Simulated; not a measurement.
# MgO (Fm-3m): S_O, q = −1, part 2 of 2

Wanted: the geometry of S_O at charge −1 in MgO (Fm-3m), and the states that it brings. We take a cell of 54 host atoms with 1 O taken out and 1 S put in.

Plane-wave PAW DFT, r2SCAN; relaxation and single points of a defect supercell at fixed charge in a uniform background.

So far: Starting point; Relaxation, r2SCAN.

### 2. Relaxation, r2SCAN (continued)

Level of this step: plane-wave PAW DFT, r2SCAN; relaxation of all atoms of a defect supercell at fixed charge in a uniform background; PAW set soft_1.

Step by step:

| step | energy less that of the first step (eV) | largest force component (eV/Å) |
| --- | --- | --- |
| 1 | 0.0000 | 5.8598 |
| 2 | -2.1732 | 1.1730 |
| 3 | -2.5898 | 0.1513 |
| 4 | -2.6031 | 0.0250 |
| 5 | -2.6032 | 0.0018 |

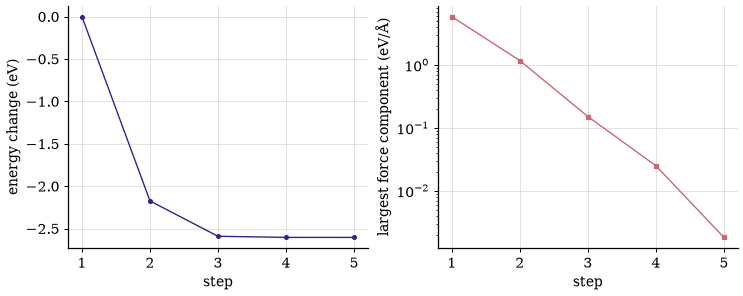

Energy and largest force along the relaxation.

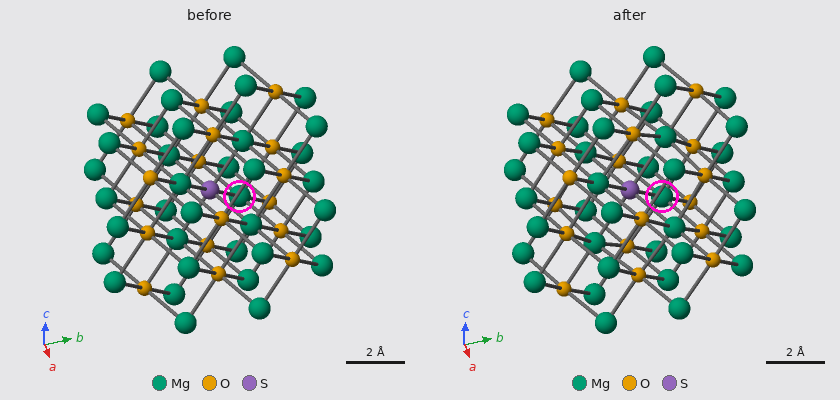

Before and after: the atoms that start within 5 Å of the centre. Mg33, which moves most, is ringed if it is among them.

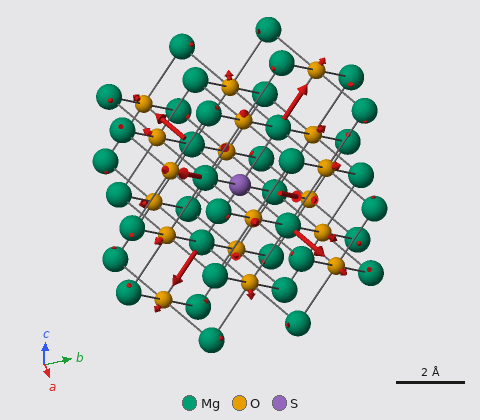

Displacements in the relaxation from the typed sites near the centre, exaggerated, the mean shift taken out; the longest in the cell stands for 0.16 Å.

The atoms that moved most (Å, from the sites as typed, ahead of the random displacement, the mean shift of all atoms taken out):

```
atom      dx      dy      dz  length
Mg33   0.000  -0.165   0.000   0.165
Mg51   0.000   0.000   0.165   0.165
Mg45  -0.165   0.000   0.000   0.165
Mg35   0.165   0.000   0.000   0.165
Mg47   0.000   0.165   0.000   0.165
Mg29   0.000   0.000  -0.165   0.165
 O32   0.000  -0.028   0.028   0.039
 O44  -0.028   0.000   0.028   0.039
```

The largest force component ends at 0.0018 eV/Å, within the tolerance of 0.02 eV/Å. The energy fell by 2.60 eV, counted from the randomly displaced start.

Neighbours of S28 at the end:

```
atom  distance (Å)
Mg51         2.268
Mg33         2.269
Mg47         2.269
Mg45         2.269
Mg35         2.269
Mg29         2.269
 O26         3.014
 O34         3.014
 O46         3.014
 O32         3.014
 O10         3.014
 O30         3.014
 O22         3.014
 O16         3.014
 O44         3.014
 O40         3.014
```

### 3. Levels and charges at this geometry

Defect states can disperse in a cell of this size, so the energy is taken again at a 2×2×2 shifted mesh, on the relaxed structure. This run also reports how far each state near the gap is spread, and the spin density at the nuclei.

The sampling is now a 2×2×2 shifted mesh.

qm1_M1.point/input.yaml

```yaml
crystal:
  checkpoint: "../qm1_M1.relax.run"
  host: checkpoint
total_charge: -1
basis:
  ecutwfc: 500
  xc_grid: 2
hamiltonian:
  xc: r2scan
  pseudopotentials: { kind: paw, paw: { folder: soft_1 } }
kpoints:
  mp_grid: { grid: [2, 2, 2], shift: [0.5, 0.5, 0.5] }
magnetization:
  spin_polarized: true
  initial_magnetization: 1
  spin_locking: { lock_magnetization: hard }
scf:
  occupations: { method: fermi_dirac, width: 0.01 }
  max_iter: 80
output:
  forces: true
  eigenvalues: true
  charged_corrections:
    epsilon: 3.24
    static_epsilon: 10.37
    defect_position: [0.5, 0.5, 0.5]
  eigenstates: { localisation: true }
  populations: true
  efg: {}
  band_densities: [{ bands: [v1, v1] }, { bands: [c1, c1] }]
  write_density: true
  write_potential: true
  volumetric_format: npy
  elf: true
checkpoint:
  read: "../qm1_M1.relax.run"
  write: "../qm1_M1.point.run"
  compress: false
  write_wavefunctions: false
  write_every: 100000
```

Run with:

```bash
$ dft run input.yaml --threads 4 --pin off --max-ram 7536MiB --backend cpu --events-out ev --progress --plain --runs-dir out
```

Numbers of over 12 decimals in the logs are rounded to 6 here.

Log:

```text
[...]
crystal.checkpoint: the structure is that of <dir>, a `relax` run, at its step 5: its result, under r2scan at a charge of -1 e; 54 atoms read, 0 with a starting moment; crystal.structure_sha256 for this input is
[...]
Crystal: 54 atoms, lattice volume = 502.776 Å³
Basis set: ecut = 500 eV, 12675 PW (Γ), exchange–correlation on 144×144×144 points (8 copies of the dense FFT grid, shifted against one another)
Bands: 271, of which v1, the nominal top of the filled ones, is band 217 counted from 1 (216 counted from 0)
Symmetry: 1 space group operations
[...]
k-points: 4 of 8 (time reversal used)
[...]
Stability of the state it starts from, as read at its close in the collinear treatment: not read, because the mixer in use, unlike msr1, does not test its closes by its own steps (another_mixer); its run was given moments
Starting moments: Σ|m| = 1 μB on 54 of 54 sites; this step starts from the density that it was given
[...]
SCF iter   9: F=-67774.053962 eV  HF=-67774.053962 eV  |F-HF|=1.85e-9  |Δ(HF+E_count)|=   1.62e-8  Δρ=1.20e-6 (↑1.19e-6 ↓1.20e-6)  dr2=2.14e-8  dr2_τ=4.89e-10  dr2_m=1.71e-10  M=1.000 μB ∫|m|=1.016 μB  ethr=1.91e-11  ⟨swp⟩=7.0  Hψ=10627  notcnv=0
SCF 1 converged in 9 iterations: F = -67774.053962 eV  dr2 = 2.14e-8
[...]
the search or the solves at the SCF's close seem to have found levels that the self-consistency loop had missed (the run counts 1). By its estimate they hold under 1e-12 electrons; where the run keeps them, the occupations were computed again with them
this state was not tested for a lower state beside it, because the mixer in use, unlike msr1, does not test its closes by its own steps (another_mixer; see scf.mixing.algorithm and scf.lower_state_search)
SCF converged after 9 iterations
Magnetization: 1.0000 μB (217.0000 up, 216.0000 down)
Absolute magnetization: 1.0161 μB (∫|ρ↑−ρ↓|, with the PAW one-centre terms)
[...]
Per-site moments (μB) at R_I (Å): [(0.00522013, 0.854495), (0.012382, 0.866640), (0.0056398, 0.853248), [... 51 left out ...]
Free energy (F): -67774.053962 eV
[...]
Internal energy: -67774.053962 eV  (E = F + TS)
E sigma→0 (E₀):  -67774.053962 eV
Fermi energy:    14.602196 (↑ 15.334214, ↓ 11.307106) eV
[...]
--- Forces (eV/Å), atoms counted from 1 ---
  atom   1  Mg    -0.00008735     0.00030150    -0.00049146
  atom   2  O      0.00688418     0.00729463     0.00579536
  [... 13 atoms left out ...]
  atom  16  O     -0.01385272     0.01363029    -0.00083091
  [... 11 atoms left out ...]
  atom  28  S      0.00015738     0.00086099    -0.00211358
  atom  29  Mg     0.00149228     0.00289598     0.00209800
  [... 2 atoms left out ...]
  atom  32  O     -0.00039472     0.01384726    -0.01469524
  atom  33  Mg     0.00212347     0.00435028     0.00214054
  atom  34  O     -0.00086539     0.00042503    -0.00177429
  atom  35  Mg    -0.00265056    -0.00151775    -0.00256358
  [... 9 atoms left out ...]
  atom  45  Mg     0.00286766     0.00383826     0.00290245
  [... 1 atom left out ...]
  atom  47  Mg    -0.00229653    -0.00196622    -0.00151887
  [... 3 atoms left out ...]
  atom  51  Mg    -0.00262575    -0.00009219    -0.00319073
  [... 3 atoms left out ...]
  max |Σ_I F_I| component: 4.14e-2 eV/Å
--- PAW observables at the nuclei: V_zz in 10²¹ V/m², potentials from the cell's mean, atoms counted from 1 ---
  [... 30 lines on atoms farther from the defect left out ...]
  atom  16  O  V_zz =    -1.619525   η = 0.5910   by run symmetry: allowed
            electrostatic potential = -624.713735 V   contact ρ = 2154.023271 e/Å³   contact ρ_s (e/Å³): all electrons +0.777560, valence +0.754175
  [... 22 lines on atoms farther from the defect left out ...]
  atom  28  S  V_zz =    +0.111035   η = 0.0042   by run symmetry: allowed
[...]
atom  29  Mg V_zz =    -1.812101   η = 0.0088   by run symmetry: allowed
[...]
atom  32  O  V_zz =    -1.620121   η = 0.5912   by run symmetry: allowed
[...]
atom  33  Mg V_zz =    -1.815428   η = 0.0086   by run symmetry: allowed
[...]
atom  34  O  V_zz =    -1.552735   η = 0.5584   by run symmetry: allowed
[...]
atom  35  Mg V_zz =    -1.812653   η = 0.0088   by run symmetry: allowed
[...]
atom  45  Mg V_zz =    -1.813554   η = 0.0087   by run symmetry: allowed
[...]
atom  47  Mg V_zz =    -1.812399   η = 0.0088   by run symmetry: allowed
[...]
atom  51  Mg V_zz =    -1.815931   η = 0.0087   by run symmetry: allowed
[...]
--- Charged-cell corrections in eV (Makov–Payne, q = -1.000 e, ε = 3.240 of the electrons, 10.370 with the ions) ---
[...]
E_corr1          = +0.807157  (monopole, q²α_M/2εL)
  F Makov-Payne    = n/a  (the rows are of the electrons' constant alone; dft place-levels tells what screens the charge)
[...]
--- Band table (eV; the first three rows and the last of 8) ---
[...]
[... further k-points left out ...]
--- Löwdin populations: 54 sites ---
  site symbol       q [e]    m [muB]
     0     Mg      8.4521     0.0256
     1      O      7.4370     0.0159
  [... 13 atoms left out ...]
    15      O      7.4381     0.0133
  [... 11 atoms left out ...]
    27      S      7.3918     0.0182
    28     Mg      8.4601     0.0137
  [... 2 atoms left out ...]
    31      O      7.4381     0.0133
    32     Mg      8.4601     0.0137
    33      O      7.4380     0.0136
    34     Mg      8.4601     0.0137
  [... 9 atoms left out ...]
    44     Mg      8.4601     0.0137
  [... 1 atom left out ...]
    46     Mg      8.4601     0.0137
  [... 3 atoms left out ...]
    50     Mg      8.4601     0.0137
  [... 3 atoms left out ...]
  spilling = 0.008729 (of n_electrons = 433.000000)
--- Band densities, each state counted as filled ---
  window                                       electrons  max residual (eV)  cut levels
  bands: [v1, v1]                    1.000000 + 1.000000             7.0e-5           0
  bands: [c1, c1]                    1.000000 + 1.000000             9.3e-5           0
```

Elapsed: 2.8 min, on 4 threads of Arm Neoverse V1, shared host; peak memory 3.9 GiB.

Under r2SCAN at a 2×2×2 shifted mesh the largest force component on this structure is 0.02 eV/Å.

States next to the filling edge at the first k-point, on the run's own zero (eigenstates.tsv). The participation number counts the atoms that a state is spread over, of 54; bands count from 0.

```
spin  band  energy (eV)  occupation  participation  largest share on  share
down   210        7.515        1.00           19.4                O2   0.10
down   211        7.695        1.00           25.7               O20   0.06
down   212        7.695        1.00           25.7                O8   0.06
down   213        8.136        1.00            5.5               S28   0.38
down   214        8.418        1.00            6.3               S28   0.34
down   215        8.418        1.00            6.3               S28   0.34
down   216       14.189        0.00           53.0                O6   0.02
down   217       16.011        0.00           52.7               S28   0.03
down   218       16.468        0.00           44.4               S28   0.06
down   219       16.524        0.00           36.7               S28   0.09
down   220       16.524        0.00           36.7               S28   0.09
  up   211        7.665        1.00           25.7               O20   0.06
  up   212        7.665        1.00           25.7                O8   0.06
  up   213        8.118        1.00            5.4               S28   0.38
  up   214        8.396        1.00            6.2               S28   0.34
  up   215        8.397        1.00            6.2               S28   0.34
  up   216       14.094        1.00           53.0                O6   0.02
  up   217       15.928        0.00           53.0                O2   0.03
  up   218       16.391        0.00           45.4               S28   0.06
  up   219       16.456        0.00           39.1               S28   0.08
  up   220       16.456        0.00           39.1               S28   0.08
  up   221       16.703        0.00           44.7               O14   0.04
```

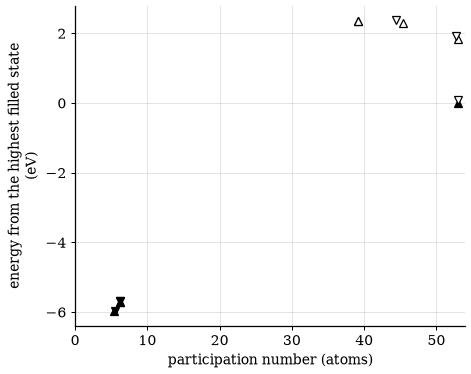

States next to the filling edge at the first k-point: energy against spread. Filled marks are occupied, open marks empty; triangles up and down are the spins.

Löwdin populations of the atoms near the centre, and their excess over far atoms of the same element, which can also hold differences between inequivalent host sites (the log counts sites from 0):

| atom | distance from the centre (Å) | electrons | excess |
| --- | --- | --- | --- |
| S28 | 0.01 | 7.392 | - |
| Mg33 | 2.26 | 8.460 | -0.001 |
| Mg51 | 2.26 | 8.460 | -0.001 |
| Mg35 | 2.27 | 8.460 | -0.001 |
| Mg45 | 2.27 | 8.460 | -0.001 |
| Mg29 | 2.27 | 8.460 | -0.001 |
| Mg47 | 2.27 | 8.460 | -0.001 |
| O32 | 3.01 | 7.438 | 0.000 |

The atoms' spheres hold 0.45 of the 1 μB, none over 0.02 μB.

Isotropic hyperfine couplings from the contact spin densities (Fermi contact term with core polarisation, no dipolar part), the largest:

```
atom  isotope  distance from the centre (Å)  contact spin density (e/Å³)  A (MHz)
 O14      17O                          4.23                         1.10    -98.9
 O50      17O                          4.23                         1.10    -98.9
 O18      17O                          4.24                         1.10    -98.9
  O6      17O                          4.24                         1.10    -98.8
 O38      17O                          4.24                         1.10    -98.8
 O42      17O                          4.25                         1.10    -98.8
  O2      17O                          5.15                         1.02    -91.9
 O54      17O                          5.15                         1.02    -91.9
 O20      17O                          5.15                        0.973    -87.4
 O36      17O                          5.15                        0.973    -87.4
```

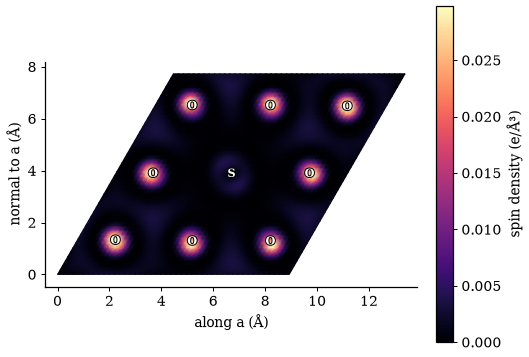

Spin density in the ac plane at fractional y = 0.500, through the centre, with atoms of O and S within 0.45 Å of it.

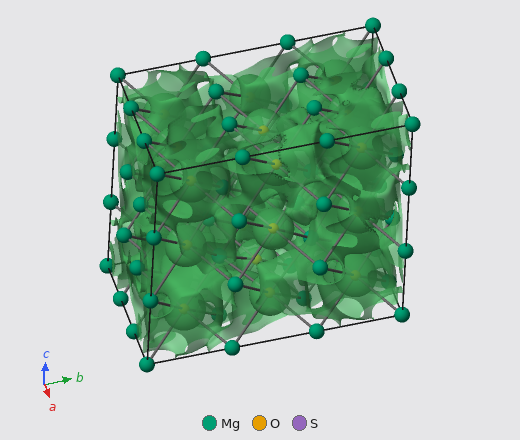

Surface of spin density = 0.0021 e/Å³, which holds about 70 % of the integral of its size. Bonds to atoms that aren't drawn are left out.

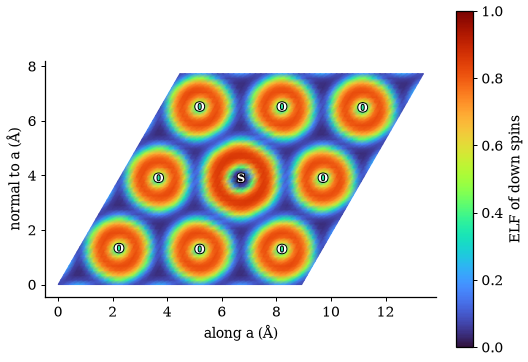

ELF of down spins in the ac plane at fractional y = 0.500, through the centre, with atoms of O and S within 0.45 Å of it. It is the smooth field of the valence electrons, not physical close to the nuclei.

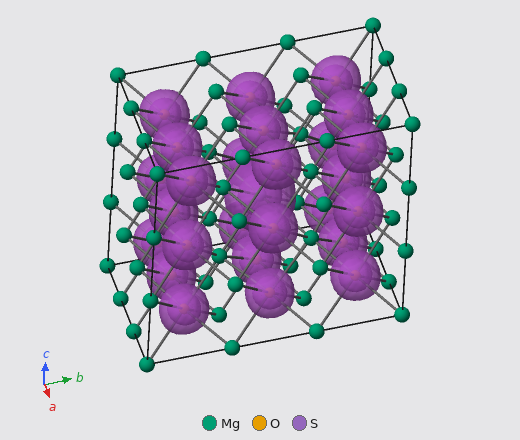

Surface of ELF of down spins = 0.8. Bonds to atoms that aren't drawn are left out.

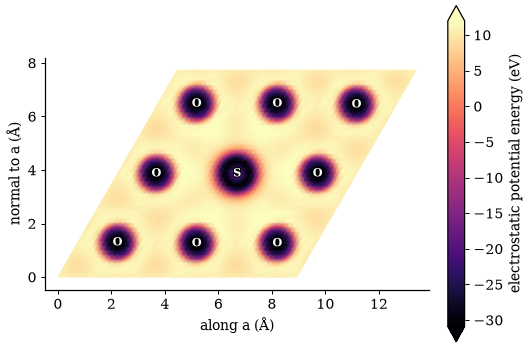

Electrostatic potential energy in the ac plane at fractional y = 0.500, through the centre, with atoms of O and S within 0.45 Å of it. With pseudopotentials it is smooth inside the atoms' cores, unlike the true potential.

From the caveats of place-levels on the r2SCAN run of this state at a 2×2×2 shifted mesh, each cut to its opening words:

- charge −1 (1 μB): it parts from the run at its places by a charge that spreads by about 2.5 Å along one vector (1.3 Å or more is wide), by its potential at epsilon 3.24, taken [...]
- charge −1 (1 μB): a band-filling correction moves a carrier to the host's band edge, which changes its energy by -1.339 eV
- charge −1 (1 μB): its alignment with the host at atomic sites is doubtful: the cell is too small to show whether the defect's potential has decayed: take a larger one
- charge −1 (1 μB): its moments are held at its close (magnetization.spin_locking), by a field of 0.413 eV a Bohr magneton, and its energy and levels are of the state that this [...]
- charge −1 (1 μB): flagged: stability check not made

### 4. Outcome

* charge: −1
* total moment: 1.00 μB, locked in the input
* energy gained in the first finished relaxation of this state as set up: 2.60 eV, from the randomly displaced start
* largest displacement from the ideal sites: 0.16 Å
* neighbours of S28: Mg 2.27, Mg 2.27, Mg 2.27, Mg 2.27, Mg 2.27, Mg 2.27 Å
* move of S28 off its site: 0.00 Å
* states at the filling edge: highest filled above lowest empty

What this shows: At charge −1 the cell relaxes by 2.60 eV from its start (a figure that depends in part on that start) in its first finished relaxation; after the last one (r2SCAN) atoms stand up to 0.16 Å from the ideal sites. place-levels (r2SCAN) holds charge −1 at 1 μB, and puts (0/−1) at 5.72 eV (with band filling) above the valence top, with a gap of 5.68 eV. The energy fell by 2.603 eV from the randomly displaced start; against the sites as typed, Mg33 ends farthest off, by 0.16 Å, once the mean shift is taken out. Against a neutral run at the same places, place-levels reads the difference in charge as wide (2.48 Å where it is widest against the cell, wide from 1.26 Å); the carrier so read can be that of either run. Under r2SCAN at a 2×2×2 shifted mesh, the highest filled level lies above the lowest empty one, over k-points or spin channels, under a smearing of 0.01 eV. Under r2SCAN at a 2×2×2 shifted mesh, the place-levels run that reads this state adds a band-filling term of -1.34 eV, which it does where it finds carriers beyond a band edge of the host. Under r2SCAN the spin or a carrier reads as spread out; as far as it is, those hyperfine couplings shrink as the cell grows and aren't those of a centre alone. Keep in mind: the images are only 8.9 Å apart; r2SCAN makes the gap too small and tends to spread out bound carriers.

[Logs are printed without paths, hosts, clocks, repeated set-up lines and the standing remarks that a program may print on its own settings, such as how far it seeks lower states.]

[Hosts, paths, dates, database ids (printed as entryN), source tags and the programs' standing remarks are cut or masked in the printed files.]

[A defect's name tells the site on which it was built; relaxed atoms can leave that site.]

[For some hosts the program warned that the k-mesh of the response run may be too coarse for force constants and the static dielectric constant; such warnings are not shown here.]
